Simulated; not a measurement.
# MnH₂O₂: crystal structure

Pyrochroite (MnH₂O₂), trigonal, space group P3̄m1 (No. 164); a = 3.335 Å and c = 4.587 Å. This is the relaxed structure, by PBE with D4 dispersion.

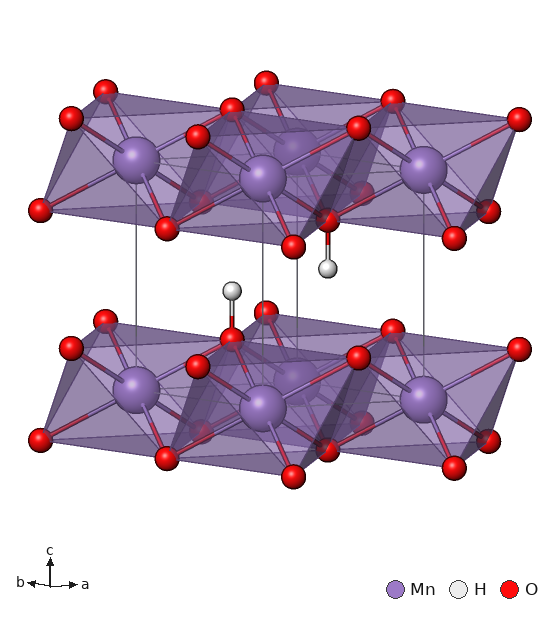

The Mn atoms sit inside the shaded polyhedra. Thin lines mark the conventional cell. Atoms beyond the cell are drawn where they complete the neighbours of those inside.

Around each Mn lie six O, at the corners of a distorted octahedron, 2.20 Å away. Each H has one O neighbour, 0.97 Å away. The MnO₆ octahedra share edges with one another. Each O is bound to one H and three Mn. The bonds drawn link the atoms into layers; none run from one layer to the next.

The conventional cell holds 1 formula unit in 44.2 Å³, which makes a density of 3.34 g/cm³.

Measured cost: 13 s on 8 threads of Arm Neoverse V1, shared host (cell relaxation, PBE+D4, spin-polarised, MnH2O2, 5 atoms, k-mesh 9×9×6, cutoff 420 eV).
